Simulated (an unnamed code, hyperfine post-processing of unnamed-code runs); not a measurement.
# Fermi-contact shifts in Na2MgCrF7, part 2 of 2

How far does Cr shift the 23Na, 19F and 25Mg resonances of Na2MgCrF7 at 340 K?

DFT, r2SCAN, plane-wave PAW, default files, collinear spin, scalar-relativistic.

So far: Starting point; The ferromagnetic state.

## Step 3: Spin flips

Above the ordering point the moments are not free: their couplings set the Weiss constant, which scales every shift. Reversing one ion measures these couplings, and shows at once how much of each shift that ion sends.

Contents of input.yaml:

```yaml
crystal:
  lattice:
    - [-3.635179, 5.208204, 3.753903]
    - [3.635179, -5.208204, 3.753903]
    - [3.635179, 5.208204, -3.753903]
  atoms:
    - { symbol: Cr, position: [0.0, 0.5, 0.5], spin: -2.4 }
    - { symbol: Cr, position: [0.5, 0.5, 0.0], spin: 2.4 }
    - { symbol: Mg, position: [0.5, 0.5, 0.5] }
    - { symbol: Mg, position: [0.5, 0.0, 0.0] }
    - { symbol: Na, position: [0.0, 0.0, 0.5] }
    - { symbol: Na, position: [0.0, 0.5, 0.0] }
    - { symbol: Na, position: [0.5, 0.0, 0.5] }
    - { symbol: Na, position: [0.0, 0.0, 0.0] }
    - { symbol: F, position: [0.4041534446, 0.1541534446, 0.25] }
    - { symbol: F, position: [0.8637960507, 0.2740139768, 0.5897820739] }
    - { symbol: F, position: [0.1842319029, 0.2740139768, 0.9102179261] }
    - { symbol: F, position: [0.5958465554, 0.8458465554, 0.75] }
    - { symbol: F, position: [0.4531820294, 0.3746037603, 0.6913899913] }
    - { symbol: F, position: [0.183213769, 0.7617920381, 0.8086100087] }
    - { symbol: F, position: [0.183213769, 0.3746037603, 0.4214217309] }
    - { symbol: F, position: [0.4531820294, 0.7617920381, 0.0785782691] }
    - { symbol: F, position: [0.5468179706, 0.2382079619, 0.9214217309] }
    - { symbol: F, position: [0.816786231, 0.6253962397, 0.5785782691] }
    - { symbol: F, position: [0.816786231, 0.2382079619, 0.1913899913] }
    - { symbol: F, position: [0.5468179706, 0.6253962397, 0.3086100087] }
    - { symbol: F, position: [0.1362039493, 0.7259860232, 0.4102179261] }
    - { symbol: F, position: [0.8157680971, 0.7259860232, 0.0897820739] }
magnetization:
  spin_polarized: true
kpoints:
  mp_grid: { grid: [5, 5, 5] }
scf:
  lower_state_search: "off"
  occupations: { method: fermi_dirac, width: 0.02 }
hamiltonian:
  xc: r2scan
output:
  efg:
    contact_densities: true
    quadrupole_moments_barn: { Cr: -0.15, Mg: 0.1994, Na: 0.104 }
  forces: false
```

Started as:

```console
dft run input.yaml --threads 4 --pin off --max-ram 16384MiB --backend cpu --events-out ev --progress --plain --runs-dir out
```

Output:

```text
[a pick of lines, long numbers rounded; other set-up, energy and force rows are left out]
[...]
atom   1  Cr V_zz =    +0.983112   η = 0.2667   by run symmetry: allowed   C_q = -3.5657 MHz
[...]
atom   2  Cr V_zz =    +0.983112   η = 0.2667   by run symmetry: allowed   C_q = -3.5657 MHz
[...]
atom   3  Mg V_zz =    -1.162981   η = 0.0081   by run symmetry: allowed   C_q = -5.6073 MHz
[...]
atom   4  Mg V_zz =    -1.162981   η = 0.0081   by run symmetry: allowed   C_q = -5.6073 MHz
[...]
atom   5  Na V_zz =    +0.936146   η = 0.0675   by run symmetry: allowed   C_q = +2.3541 MHz
[...]
atom   6  Na V_zz =    +0.936146   η = 0.0675   by run symmetry: allowed   C_q = +2.3541 MHz
[...]
atom   7  Na V_zz =    -1.338805   η = 0.4563   by run symmetry: allowed   C_q = -3.3667 MHz
[...]
atom   8  Na V_zz =    -1.338805   η = 0.4563   by run symmetry: allowed   C_q = -3.3667 MHz
[...]
atom   9  F  V_zz =    +3.008151   η = 0.2302   by run symmetry: allowed
[...]
atom  10  F  V_zz =    +7.973405   η = 0.0334   by run symmetry: allowed
[...]
atom  11  F  V_zz =    +7.973405   η = 0.0334   by run symmetry: allowed
[...]
atom  12  F  V_zz =    +3.008151   η = 0.2302   by run symmetry: allowed
[...]
atom  13  F  V_zz =    +8.062216   η = 0.2636   by run symmetry: allowed
[...]
atom  14  F  V_zz =    +8.062216   η = 0.2636   by run symmetry: allowed
[...]
atom  15  F  V_zz =    +8.062216   η = 0.2636   by run symmetry: allowed
[...]
atom  16  F  V_zz =    +8.062216   η = 0.2636   by run symmetry: allowed
[...]
atom  17  F  V_zz =    +8.062216   η = 0.2636   by run symmetry: allowed
[...]
atom  18  F  V_zz =    +8.062216   η = 0.2636   by run symmetry: allowed
[...]
atom  19  F  V_zz =    +8.062216   η = 0.2636   by run symmetry: allowed
[...]
atom  20  F  V_zz =    +8.062216   η = 0.2636   by run symmetry: allowed
[...]
atom  21  F  V_zz =    +7.973405   η = 0.0334   by run symmetry: allowed
[...]
atom  22  F  V_zz =    +7.973405   η = 0.0334   by run symmetry: allowed
[...]
```

Elapsed: 51 s, on 4 threads of Intel Xeon 6975P-C (Granite Rapids), shared host; peak memory 3.2 GiB; 3.4 min of CPU time.

The parallel state has -27941.2254 eV at zero smearing. Each flip reverses one ion with all its periodic images. It gives an energy and, by half the change of the contact field, the share of that set of ions in each shift at 340 K (ppm; atoms of one site can get unlike shares):

| atom reversed | energy (eV) | change (meV) | Na(1) | Na(2) | F(1) | F(2) | F(3) | Mg |
| --- | --- | --- | --- | --- | --- | --- | --- | --- |
| Cr1 | -27941.2254 | -0.1 | 445 | 114 / 433 | -131 | 65 / 923 | 81 / 645 | 222 |

In mean-field theory Θ = ΔE (S + 1) / (6 S k_B): Θ = 0 K. Couplings between an ion and its own images are missing, but in this cell they lie beyond the nearest magnetic neighbours. Θ = 0 is used for the shifts.

## Step 4: The ladder of functionals

Spin transfer to the ligands hangs on how far the functional delocalises the open shell, so other levels show how much the fields depend on it.

Contact fields (T) with all moments parallel; times on 4 threads of Intel Xeon 6975P-C (Granite Rapids), shared host. Each level takes the cutoff that its files ask for.

| level | moment (μB) | time | Na(1) | Na(2) | F(1) | F(2) | F(3) | Mg |
| --- | --- | --- | --- | --- | --- | --- | --- | --- |
| r2SCAN | 6.00 | 44 s | 0.270 | 0.166 | -0.0798 | 0.300 | 0.220 | 0.135 |
| PBEsol | 6.00 | 21 s | 0.382 | 0.221 | -0.0734 | -0.105 | -0.232 | 0.164 |
| LDA +U Cr 2.5 eV | 6.00 | 20 s | 0.342 | 0.197 | -0.0912 | -0.463 | -0.597 | 0.116 |

## Step 5: Shifts at temperature

The shift is δ = B · g μB (S + 1) / (3 k_B (T − Θ)) with g = 2; at 340 K and Θ = 0 K one tesla gives 3293 ppm. The anisotropy is a sum over point dipoles on the Cr ions, scaled alike; on atoms bound to Cr, spin in their own p shell adds an anisotropy that this leaves out.

| site | nucleus | δ_iso (ppm) | reduced anisotropy (ppm) | asymmetry |
| --- | --- | --- | --- | --- |
| Na(1) | 23Na | 890 | -559 | 0.01 |
| Na(2) | 23Na | 547 | -557 | 0.20 |
| F(1) | 19F | -263 | -148 | 0.76 |
| F(2) | 19F | 988 | 2350 | 0.04 |
| F(3) | 19F | 726 | 2460 | 0.09 |
| Mg | 25Mg | 444 | -559 | 0.01 |

The reduced anisotropy is δ_zz − δ_iso, with zz the principal value farthest from δ_iso. The Weiss constant adds its own doubt: exchange couplings from semilocal functionals can miss even their sign, and a Θ lower by 100 K would lower every shift by 23 %.

23Na MAS at 7.05 T (79.4 MHz), 62.5 kHz, 340 K; contact and dipolar shift alone, no orbital or quadrupolar part; lines under 1.5 % of the strongest are left out. NMR lines, with heights relative to the strongest:

| position (ppm) | label | intensity |
| --- | --- | --- |
| -239.8 | Na(2) -1 | 3.1 |
| 103.5 | Na(1) -1 | 3.1 |
| 546.9 | Na(2) centre | 100 |
| 890.2 | Na(1) centre | 100 |
| 1333.6 | Na(2) +1 | 3.8 |
| 1676.9 | Na(1) +1 | 3.8 |

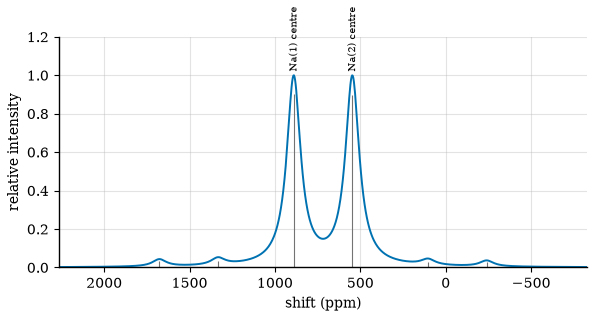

The NMR spectrum, broadened with Lorentzians of width 98 ppm; bars mark the lines.

19F MAS at 7.05 T (282.5 MHz), 62.5 kHz, 340 K; contact and dipolar shift alone, no orbital or quadrupolar part; the isotropic lines and the strongest sidebands, 30 of 43 lines. Lines of the NMR spectrum (strongest = 100):

| position (ppm) | label | intensity |
| --- | --- | --- |
| -601.3 | F(3) -6 | 21 |
| -380.1 | F(3) -5 | 55 |
| -262.6 | F(1) centre | 100 |
| -158.9 | F(3) -4 | 65 |
| -117.9 | F(2) -5 | 24 |
| 62.3 | F(3) -3 | 44 |
| 103.3 | F(2) -4 | 36 |
| 283.5 | F(3) -2 | 28 |
| 324.5 | F(2) -3 | 25 |
| 504.7 | F(3) -1 | 14 |
| 545.7 | F(2) -2 | 17 |
| 725.9 | F(3) centre | 21 |
| 947.2 | F(3) +1 | 30 |
| 988.1 | F(2) centre | 11 |
| 1168.4 | F(3) +2 | 15 |
| 1209.3 | F(2) +1 | 15 |
| 1389.6 | F(3) +3 | 15 |
| 1430.5 | F(2) +2 | 8.3 |
| 1610.8 | F(3) +4 | 25 |
| 1651.7 | F(2) +3 | 7.9 |
| 1832.0 | F(3) +5 | 10 |
| 1872.9 | F(2) +4 | 12 |
| 2053.2 | F(3) +6 | 15 |
| 2274.4 | F(3) +7 | 16 |
| 2315.3 | F(2) +6 | 8.8 |
| 2495.6 | F(3) +8 | 19 |
| 2536.5 | F(2) +7 | 9.2 |
| 2716.8 | F(3) +9 | 15 |
| 2757.7 | F(2) +8 | 9.2 |
| 2938.0 | F(3) +10 | 9.3 |

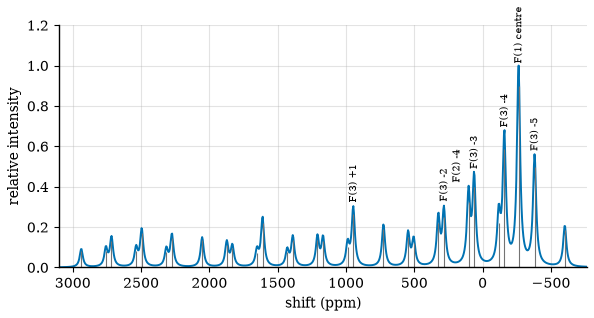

The NMR spectrum, broadened with Lorentzians of width 28 ppm; bars mark the lines.

## Step 6: Outcome

```json
{
 "spin of Cr": "1.50",
 "Weiss constant, mean field (rough, not used)": "0 K",
 "23Na contact shift at 340 K, Θ = 0 K": "890, 547 ppm",
 "19F contact shift at 340 K, Θ = 0 K": "-263, 988, 726 ppm",
 "25Mg contact shift at 340 K, Θ = 0 K": "444 ppm"
}
```

In words: At 340 K the Cr moments shift 23Na on Na(1) by 890 ppm, 23Na on Na(2) by 547 ppm, 19F on F(1) by -263 ppm, 19F on F(2) by 988 ppm, 19F on F(3) by 726 ppm and 25Mg on Mg by 444 ppm, scaled with a pure Curie law. No measured Weiss constant is at hand, and the one from single flips is too rough to scale with, so the shifts are given for a pure Curie law; each 30 K of Θ would move them by about 9 %. Over the levels shown that keep the moment, the field at Na(1) runs from 0.270 T (r2SCAN) to 0.382 T (PBEsol); among the sites in the table it changes sign at F(2) and F(3). On F(2) and F(3) the levels differ even in sign, so neither size nor sign of that shift is settled. All this holds only well above the ordering temperature and the strongest exchange, neither of which is computed. The orbital (chemical) shift and the pseudocontact shift from g anisotropy are not included. For anions bound to the magnetic ion the point-dipole anisotropy lacks the spin in their own p orbitals, and their lines are broad and relax fast. On F(1), F(2) and F(3) total and valence fields differ by over a quarter of the total (by up to 1.7 times the total); that core part hangs on the functional and on the program's treatment of the cores, and where it exceeds the total neither size nor sign of the shift is settled. The dipole sum is for a spherical crystallite; bulk susceptibility, which broadens real lines, and quadrupolar couplings are left out.

[Logs are printed without paths, hosts, clocks, repeated set-up lines and the standing remarks that a program may print on its own settings, such as how far it seeks lower states.]

[Hosts, paths, dates, database ids (printed as entryN), source tags and the programs' standing remarks are cut or masked in the printed files.]
